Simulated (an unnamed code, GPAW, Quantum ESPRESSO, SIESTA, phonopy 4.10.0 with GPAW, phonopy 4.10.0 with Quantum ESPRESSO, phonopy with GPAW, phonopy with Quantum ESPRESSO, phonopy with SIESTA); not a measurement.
# Lithium (Im-3m): phonons from several programs

Aim: the phonons of Lithium (Im-3m) from the forces of several programs and bases.

Method: DFT PBE, scalar-relativistic, plane waves, PseudoDojo norm-conserving pseudopotentials (first level), in Quantum ESPRESSO 7.5.

## 1. The starting structure

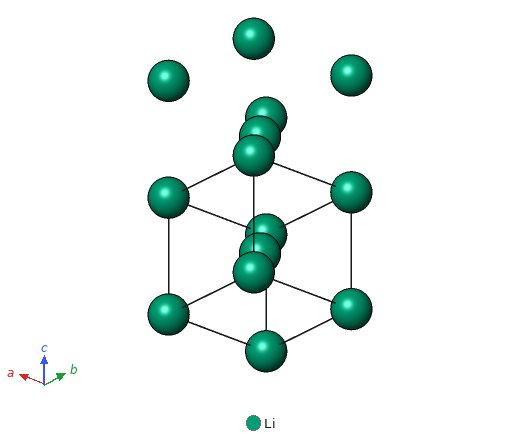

The starting structure, seen from a free direction (lithium teal). 1×1×2 cells are drawn. This picture shows the conventional cell, with its axes. Some periodic images of atoms are drawn too.

As a file:

```cif
data_structure
_symmetry_space_group_name_H-M 'P 1'
_symmetry_Int_Tables_number 1
_cell_length_a 3.0391
_cell_length_b 3.0391
_cell_length_c 3.0391
_cell_angle_alpha 70.529
_cell_angle_beta 109.471
_cell_angle_gamma 70.529
_cell_volume 21.61
loop_
_atom_site_label
_atom_site_type_symbol
_atom_site_fract_x
_atom_site_fract_y
_atom_site_fract_z
_atom_site_occupancy
Li1 Li 0.00000 0.00000 0.00000 1
```

## 2. A probe with smearing

A cheap run with smearing and empty bands tells whether the crystal has a gap, which sets the smearing width and the k meshes later on.

This step: DFT PBE, scalar-relativistic, plane waves, PAW; PAW set soft_1 (unnamed code).

File input.yaml:

```yaml
crystal:
  lattice:
    - [1.75465, 1.75465, 1.75465]
    - [-1.75465, 1.75465, 1.75465]
    - [-1.75465, -1.75465, 1.75465]
  atoms:
    - { symbol: Li, position: [0.0, 0.0, 0.0] }
kpoints:
  mp_grid: { grid: [8, 8, 8] }
hamiltonian:
  xc: pbe
  pseudopotentials: { kind: paw, paw: { folder: soft_1 } }
scf:
  occupations: { method: gaussian, width: 0.1 }
output:
  forces: true
  stress: true
  eigenvalues: true
```

Command:

```bash
> dft run input.yaml --threads 4 --pin off --max-ram 9216MiB --backend cpu --events-out ev --progress --plain --runs-dir out
```

Numbers of over 12 decimals in the logs are rounded to 6 here.

The log of the run:

```text
Engine: dft, aarch64-unknown-linux-gnu
Pseudopotentials: kind: paw
Pseudopotential: Li, paw, valence charge 3, recommended cutoff 420 eV (normal), soft_1/Li.paw
Functional definition: PBE
  parameter kappa = 0.804
  parameter beta = 0.066725
  exchange = pbe_x(kappa = kappa, mu = beta*pi^2/3)
  correlation = pbe_c(beta = beta)
Crystal: 1 atoms, lattice volume = 21.609 Å³
Basis set: ecut = 420 eV, 429 PW (Γ), exchange–correlation on 48×48×48 points (8 copies of the dense FFT grid, shifted against one another)
Bands: 6, of which v1, the nominal top of the filled ones, is band 2 counted from 1 (1 counted from 0)
Symmetry: 48 space group operations
Space group: Im-3m (ITA 229), of the structure as read, at distance tolerance 2.8e-5 Å
k-points: 29 of 512
Non-local potential: Li, projectors of the file, l = 0: 3, l = 1: 2, l = 2: 1
[...]
E_vxc        = -10.486543  (∫ρ·V_xc dr)
  E_paw        = -24.006399  (= ΣΔE_a)
  E_vpaw       = -17.313141  (= ΣTr[D̂ρ^β])
  E_aug_tail   = 0.000256  (compensation charges beyond the density's cutoff)
  E_ewald      = -67.197595
  E_smearing   = -0.005321  (= −TS)
  E_closure    = -0.000000  (closes the sum)
  Σ components = -204.674320   (vs F -204.674320, Δ=0.00e0)
--- Forces (eV/Å), atoms counted from 1 ---
  atom   1  Li     0.00000000     0.00000000    -0.00000000
  max |Σ_I F_I| component: 1.44e-32 eV/Å
--- Stress (GPa, compression-positive) ---
       -0.766307      -0.000000       0.000000
       -0.000000      -0.766307      -0.000000
        0.000000       0.000000      -0.766307
  P = ⅓ Tr σ = -0.7663 GPa (-7.663 kbar)
--- Band table (eV; the first three rows and the last of 29) ---
  k-point 0: bands = ["-45.8192", "-2.6810", "14.7571", "14.7571", "14.7571", "19.3892"]
  k-point 1: bands = ["-45.8170", "-2.3912", "12.8898", "13.6394", "14.2909", "17.2888"]
  k-point 2: bands = ["-45.8117", "-1.5231", "9.1201", "12.0920", "13.2754", "15.4170"]
  k-point 28: bands = ["-45.7938", "6.1044", "6.1044", "6.1044", "8.3050", "8.3050"]
[key lines of the parts left out:]
SCF converged after 5 iterations
Free energy (F): -204.674320 eV
Fermi energy:    0.849146 eV
```

It took 0.24 s on 4 threads of Arm Neoverse V1, shared host; peak memory 0.23 GiB; 0.54 s of CPU time.

Worked out from the results:

```
pressure          : -0.7663 GPa
volume per atom   : 21.61 Å³
gap on the k-mesh : 0 eV
```

No gap opens on this mesh, so smearing is kept; the start stands at -0.77 GPa.

## 3. The level's own cell, Quantum ESPRESSO PBE

A level has its own equilibrium cell, which is sought here; levels that aren't relaxed below take the first one's cell. Plane waves with PseudoDojo NC potentials: the basis doesn't move with the atoms and converges with the cutoff.

This step: DFT PBE, scalar-relativistic, plane waves, PseudoDojo norm-conserving pseudopotentials (Quantum ESPRESSO 7.5).

File relax.py:

```python
import os
import numpy as np
from ase.io import read, write
from ase.calculators.espresso import Espresso, EspressoProfile
from ase.constraints import FixSymmetry
from ase.optimize import BFGS
from ase.filters import FrechetCellFilter

def calculator(label):
    return Espresso(profile=EspressoProfile(command='mpirun -n 4 pw.x -nk 4', pseudo_dir=os.path.abspath('pseudo')), directory=label,
                    pseudopotentials={'Li': 'Li.upf'}, kpts=(18, 18, 18),
                    input_data=dict(ecutwfc=77.0, ecutrho=308.0, occupations='smearing', smearing='fd', degauss=0.00735, conv_thr=1e-10,
                                    mixing_beta=0.7, electron_maxstep=200, tprnfor=True, tstress=True))

atoms = read('POSCAR')
atoms.set_constraint(FixSymmetry(atoms, symprec=1e-3))
atoms.calc = calculator('relax')
opt = BFGS(FrechetCellFilter(atoms), trajectory='relax.traj')
if not opt.run(fmax=0.002, steps=80):
    raise RuntimeError('relaxation not converged')
print('cell', atoms.cell.cellpar().round(4), 'volume per atom', round(atoms.get_volume() / len(atoms), 4))
```

File POSCAR:

```
Li
 1.0000000000000000
     1.7546500000000000    1.7546500000000000    1.7546500000000000
    -1.7546500000000000    1.7546500000000000    1.7546500000000000
    -1.7546500000000000   -1.7546500000000000    1.7546500000000000
 Li 
   1
Direct
  0.0000000000000000  0.0000000000000000  0.0000000000000000
```

Command:

```bash
> python relax.py
```

The log of the run:

```text
[clock times left out]
Step          Energy          fmax
BFGS:    0     -196.041343        0.105927
BFGS:    1     -196.041804        0.098594
BFGS:    2     -196.044680        0.004441
BFGS:    3     -196.044687        0.000168
cell [  2.976    2.976    2.976   70.5288 109.4712  70.5288] volume per atom 20.2906
```

Relaxation path:

```
step  energy less that of the first step (eV)  volume (Å³)
   1                                   0.0000        21.61
   2                                  -0.0005        21.51
   3                                  -0.0033        20.24
   4                                  -0.0033        20.29
```

```
conventional cell, symmetrised  before  after  change
                         a (Å)   3.509  3.436  -2.1 %
                         b (Å)   3.509  3.436  -2.1 %
                         c (Å)   3.509  3.436  -2.1 %
              volume (Å³/atom)   21.61  20.29  -6.1 %
```

Final coordinates:

```cif
data_structure
_symmetry_space_group_name_H-M 'P 1'
_symmetry_Int_Tables_number 1
_cell_length_a 2.9760
_cell_length_b 2.9760
_cell_length_c 2.9760
_cell_angle_alpha 70.529
_cell_angle_beta 109.471
_cell_angle_gamma 70.529
_cell_volume 20.29
loop_
_atom_site_label
_atom_site_type_symbol
_atom_site_fract_x
_atom_site_fract_y
_atom_site_fract_z
_atom_site_occupancy
Li1 Li 0.00000 0.00000 0.00000 1
```

Worked out from the results:

```yaml
volume_per_atom: 20.29 Å³
```

The cutoff is raised for this step, since the stress converges more slowly than the forces and a low one would shrink the cell.

## 4. Forces on displaced supercells, Quantum ESPRESSO PBE (own cell)

Moving one atom of a 3×3×3 supercell by 0.02 Å and reading all forces gives a row of force constants; symmetry keeps the number of cells small.

File forces.py:

```python
import os
import numpy as np
from ase.io import read, write
from ase.calculators.espresso import Espresso, EspressoProfile
from glob import glob

def calculator(label):
    return Espresso(profile=EspressoProfile(command='mpirun -n 4 pw.x -nk 4', pseudo_dir=os.path.abspath('pseudo')), directory=label,
                    pseudopotentials={'Li': 'Li.upf'}, kpts=(5, 5, 5),
                    input_data=dict(ecutwfc=66.0, ecutrho=264.0, occupations='smearing', smearing='fd', degauss=0.00735, conv_thr=1e-10,
                                    mixing_beta=0.7, electron_maxstep=200, tprnfor=True, tstress=False))

forces = []
for name in sorted(glob('POSCAR-*')):
    atoms = read(name, format='vasp')
    atoms.calc = calculator(name.replace('POSCAR', 'disp'))
    forces.append(atoms.get_forces())
    print(name, 'energy', round(atoms.get_potential_energy(), 6), 'eV  largest force', round(float(abs(forces[-1]).max()), 5), 'eV/A', flush=True)
np.save('forces.npy', np.array(forces))
```

File POSCAR:

```
Li
 1.0000000000000000
     1.7182177000000007    1.7182176999999990    1.7182177000000010
    -1.7182177000000010    1.7182176999999994    1.7182177000000012
    -1.7182177000000003   -1.7182176999999983    1.7182177000000003
 Li 
   1
Direct
  0.0000000000000000 -0.0000000000000000 -0.0000000000000000
```

File displace.py:

```python
import phonopy
from phonopy.interface.calculator import read_crystal_structure, write_supercells_with_displacements

cell, info = read_crystal_structure('POSCAR', interface_mode='vasp')
ph = phonopy.Phonopy(cell, supercell_matrix=[3, 3, 3], primitive_matrix='P')
ph.generate_displacements(distance=0.02)
write_supercells_with_displacements('vasp', ph.supercell, ph.supercells_with_displacements)
ph.save('phonopy_disp.yaml')
print(len(ph.supercells_with_displacements), 'displaced supercells of', len(ph.supercell), 'atoms')
```

Command:

```bash
> python displace.py
> python forces.py
```

The log of the run:

```text
POSCAR-001 energy -5293.115244 eV  largest force 0.01533 eV/A
```

The largest force component is 0.015 eV/Å.

## 5. Force constants by phonopy, Quantum ESPRESSO PBE (own cell)

Forces over shifts give the constants, symmetry fills in the rest, and the drift of the forces is removed so that the acoustic modes vanish at Γ. Only wavevectors that fit the supercell are exact.

File phonons.py:

```python
import numpy as np
import phonopy

ph = phonopy.load('phonopy_disp.yaml', produce_fc=False, is_nac=False)
f = np.load('forces.npy')
ph.forces = f - f.mean(axis=1, keepdims=True)
ph.produce_force_constants()
ph.symmetrize_force_constants()
ph.run_mesh([3, 3, 3], is_gamma_center=True)
for q, w, x in zip(ph.mesh.qpoints, ph.mesh.weights, ph.mesh.frequencies):
    print('q', np.round(q, 4), 'weight', w, 'THz', np.round(x, 3))
ph.run_mesh([15, 15, 15], is_gamma_center=True)
ph.run_thermal_properties(temperatures=[100, 300], cutoff_frequency=0.05)
for t, F, S, C in zip(*ph.thermal_properties.thermal_properties):
    print(f'T {t:.0f} K  F {F:.3f} kJ/mol  S {S:.3f} J/K/mol  Cv {C:.3f} J/K/mol')
```

Command:

```bash
> python phonons.py
```

The log of the run:

```text
q [0. 0. 0.] weight 1 THz [-0. -0.  0.]
q [0.3333 0.     0.    ] weight 12 THz [1.405 4.951 8.453]
q [-0.3333  0.3333  0.    ] weight 8 THz [4.305 8.735 8.735]
q [0.3333 0.3333 0.3333] weight 6 THz [7.809 8.551 8.551]
T 100 K  F 3.544 kJ/mol  S 7.583 J/K/mol  Cv 12.273 J/K/mol
T 300 K  F -0.161 kJ/mol  S 27.657 J/K/mol  Cv 22.407 J/K/mol
```

Worked out from the results:

```yaml
share_of_modes_beyond_3i_cm_minus1_on_the_dense_interpolated_mesh: 0.0091
lowest_frequency_on_the_path: -40.90 cm⁻¹
lowest_mode_on_the_q_mesh_acoustic_ones_at_the_zone_centre_apart: 46.88 cm⁻¹
```

Frequencies (cm⁻¹) at each irreducible wavevector; negative means imaginary. Frequencies by wavevector:

```
       q (fractions)  star  mode 1  mode 2  mode 3
               0 0 0     1       0       0       0
          0.3333 0 0    12   46.88   165.2     282
    -0.3333 0.3333 0     8   143.6   291.4   291.4
0.3333 0.3333 0.3333     6   260.5   285.2   285.2
```

Phonopy, no LO-TO term. Phonon branches along the path, in cm⁻¹:

```
    point  branch 1  branch 2  branch 3
        Γ         0         0         0
        H       331       331       331
        N        88       176       338
        Γ         0         0         0
        P       255       255       255
        H       331       331       331
jump to P       255       255       255
        N        88       176       338
```

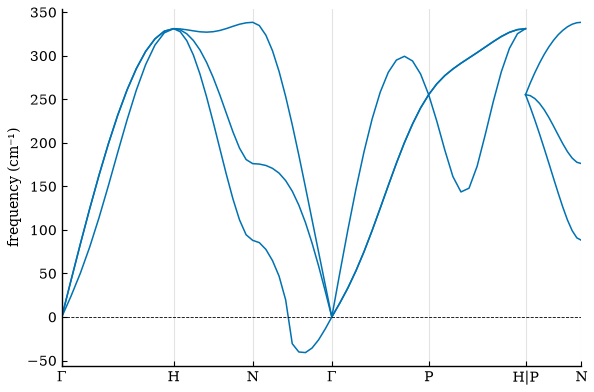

Phonon branches along the path.

The thermal lines of the log leave the imaginary modes out and are not taken as results.

The lowest mode on the 3×3×3 mesh, acoustic ones at Γ apart, lies at 47 cm⁻¹. Between the solved points the interpolation dips to 41i cm⁻¹, which a larger supercell would have to confirm.

## 6. Displaced cells, GPAW PBE dzp

Atomic orbitals (dzp) on a grid make a smaller and less complete basis than plane waves.

This step: DFT PBE, scalar-relativistic, numerical atomic orbitals (dzp), GPAW PAW setups (GPAW 26.7.0).

File forces.py:

```python
import os
import numpy as np
from ase.io import read, write
from gpaw import GPAW, FermiDirac
from glob import glob
from ase.parallel import parprint, world

def calculator(label):
    return GPAW(mode='lcao', basis='dzp', h=0.14, xc='PBE', kpts={'size': (5, 5, 5), 'gamma': True},
                occupations=FermiDirac(0.1), convergence={'density': 1e-7}, maxiter=200, txt=label + '.txt')

forces = []
for name in sorted(glob('POSCAR-*')):
    atoms = read(name, format='vasp')
    atoms.calc = calculator(name.replace('POSCAR', 'disp'))
    forces.append(atoms.get_forces())
    parprint(name, 'energy', round(atoms.get_potential_energy(), 6), 'eV  largest force', round(float(abs(forces[-1]).max()), 5), 'eV/A', flush=True)
if world.rank == 0:
    np.save('forces.npy', np.array(forces))
```

POSCAR is that of step 4.

displace.py is that of step 4.

Command:

```bash
> python displace.py
> mpirun -n 4 gpaw python forces.py
```

The log of the run:

```text
POSCAR-001 energy -50.29722 eV  largest force 0.01718 eV/A
```

Worked out from the results:

```
net force left over, by displaced cell : 4.50e-4 eV/Å
```

The largest force component is 0.017 eV/Å.

## 7. Force constants by phonopy, GPAW PBE dzp

phonons.py is that of step 5.

Command:

```bash
> python phonons.py
```

The log of the run:

```text
q [0. 0. 0.] weight 1 THz [-0.  0.  0.]
q [0.3333 0.     0.    ] weight 12 THz [2.319 5.649 8.81 ]
q [-0.3333  0.3333  0.    ] weight 8 THz [4.917 9.016 9.016]
q [0.3333 0.3333 0.3333] weight 6 THz [8.204 8.996 8.996]
T 100 K  F 3.886 kJ/mol  S 6.328 J/K/mol  Cv 11.409 J/K/mol
T 300 K  F 0.506 kJ/mol  S 25.899 J/K/mol  Cv 22.321 J/K/mol
```

Worked out from the results:

- share of modes beyond 3i cm⁻¹ on the dense interpolated mesh: 0.0013
- lowest frequency on the path: -20.04 cm⁻¹
- lowest mode on the q mesh (acoustic ones at the zone centre apart): 77.37 cm⁻¹

Frequencies (cm⁻¹) at each irreducible wavevector; negative means imaginary. Frequencies by wavevector:

```
       q (fractions)  star  mode 1  mode 2  mode 3
               0 0 0     1       0       0       0
          0.3333 0 0    12   77.37   188.4   293.9
    -0.3333 0.3333 0     8     164   300.7   300.7
0.3333 0.3333 0.3333     6   273.6   300.1   300.1
```

Phonopy, no LO-TO term. Phonon branches along the path, in cm⁻¹:

```
    point  branch 1  branch 2  branch 3
        Γ         0         0         0
        H       341       341       341
        N       112       203       349
        Γ         0         0         0
        P       261       261       261
        H       341       341       341
jump to P       261       261       261
        N       112       203       349
```

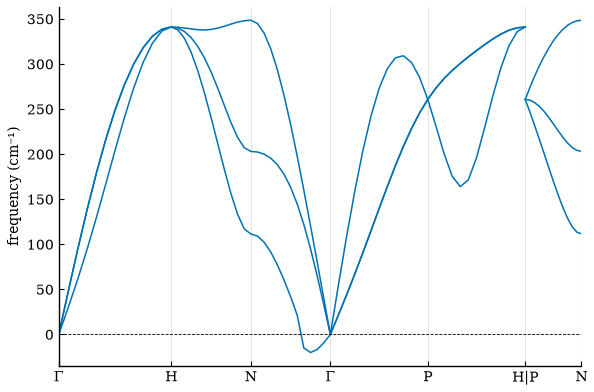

Phonon branches along the path.

The thermal lines of the log leave the imaginary modes out and are not taken as results.

The highest mode goes from 338 cm⁻¹ in the first level to 349 cm⁻¹ in the same cell. Between the solved points the interpolation dips to 20i cm⁻¹, which a larger supercell would have to confirm.

## 8. Side by side: Quantum ESPRESSO PBE PseudoDojo 66 (own cell) and GPAW PBE dzp

Modes are matched by rank at each shared wavevector, so modes of unlike symmetry can be paired where their order differs.

Worked out from the results:

```
root-mean-square difference             : 17.7 cm⁻¹
largest difference                      : 30.49 cm⁻¹
root-mean-square difference on the path : 15.6 cm⁻¹
largest difference on the path          : 72.8 cm⁻¹
```

Mode numbers are those of the first run; the acoustic modes at Γ are left out. Frequencies side by side, by row:

```
q (reciprocal lattice)  mode  Quantum ESPRESSO PBE PseudoDojo 66 (own cell) (cm⁻¹)  GPAW PBE dzp (cm⁻¹)
            0.3333 0 0     1                                                 46.88                77.37
            0.3333 0 0     2                                                 165.2                188.4
            0.3333 0 0     3                                                   282                293.9
      -0.3333 0.3333 0     1                                                 143.6                  164
      -0.3333 0.3333 0     2                                                 291.4                300.7
      -0.3333 0.3333 0     3                                                 291.4                300.7
  0.3333 0.3333 0.3333     1                                                 260.5                273.6
  0.3333 0.3333 0.3333     2                                                 285.2                300.1
  0.3333 0.3333 0.3333     3                                                 285.2                300.1
```

Lines: Quantum ESPRESSO PBE PseudoDojo 66 (own cell). Phonon branches along the path, in cm⁻¹:

(Unchanged from step 5.)

The same for GPAW PBE dzp:

(Unchanged from step 7.)

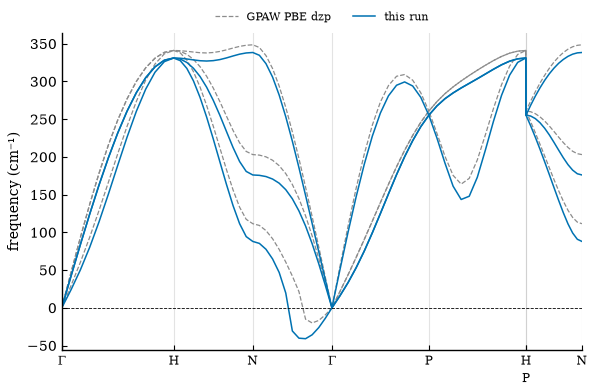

Phonon branches along the path; dashed: GPAW PBE dzp.

Differences on the mesh leave out the acoustic modes at Γ and count each listed wavevector once.

The largest difference on the solved modes is 30.5 cm⁻¹, 9.0 % of the first level's highest frequency, between 47 and 77 cm⁻¹ as paired by rank; along the path, away from Γ and branch by branch, the interpolated bands part by up to 73 cm⁻¹.

## 9. Displaced cells, SIESTA PBE DZP

Strictly confined atomic orbitals (DZP) keep the basis small; forces then carry an error of the basis and a ripple from the real-space grid.

This step: DFT PBE, numerical atomic orbitals (DZP), PseudoDojo norm-conserving pseudopotentials converted to PSML (SIESTA 5.4.2).

File forces.py:

```python
import os
import numpy as np
from ase.io import read, write
from ase.units import Rydberg
from ase.calculators.siesta import Siesta
from ase.calculators.siesta.parameters import Species
from glob import glob

def calculator(label):
    return Siesta(label='siesta', directory=label, command='mpirun -n 4 siesta < PREFIX.fdf > PREFIX.out', xc='PBE', basis_set='DZP',
                  energy_shift=0.01 * Rydberg, mesh_cutoff=800 * Rydberg, spin='non-polarized', pseudo_path=os.path.abspath('pseudo'), symlink_pseudos=True,
                  species=[Species(symbol=e, basis_set='DZP', pseudopotential=e + '.psml') for e in ['Li']],
                  fdf_arguments={'kgrid.MonkhorstPack': ['5 0 0 0.0', '0 5 0 0.0', '0 0 5 0.0'], 'SCF.DM.Tolerance': 1e-6, 'MaxSCFIterations': 200, 'SCF.MustConverge': True,
                                 'ElectronicTemperature': '0.1 eV', 'SCF.Mixer.Weight': 0.2, 'SCF.Mixer.History': 8, 'Diag.ParallelOverK': True, 'PAO.Polarization.NonPerturbative': True,
                                 'Grid.CellSampling': ['0.5 0.5 0.0', '0.5 0.0 0.5', '0.0 0.5 0.5']})

forces = []
for name in sorted(glob('POSCAR-*')):
    atoms = read(name, format='vasp')
    atoms.calc = calculator(name.replace('POSCAR', 'disp'))
    forces.append(atoms.get_forces())
    print(name, 'energy', round(atoms.get_potential_energy(), 6), 'eV  largest force', round(float(abs(forces[-1]).max()), 5), 'eV/A', flush=True)
np.save('forces.npy', np.array(forces))
```

POSCAR is that of step 6.

displace.py is that of step 6.

Command:

```bash
> python displace.py
> python forces.py
```

The log of the run:

```text
POSCAR-001 energy -5287.766172 eV  largest force 0.01689 eV/A
```

Numbers from this step:

* net force left over, by displaced cell: 2.00e-5 eV/Å

The largest force component is 0.017 eV/Å.

(Part 1 of 2 ends here.)

[Host names and launcher messages were left out of these logs when they were recorded.]

[Logs are printed without paths, hosts, clocks, repeated set-up lines and the standing remarks that a program may print on its own settings, such as how far it seeks lower states.]

[Hosts, paths, dates, database ids (printed as entryN), source tags and the programs' standing remarks are cut or masked in the printed files.]
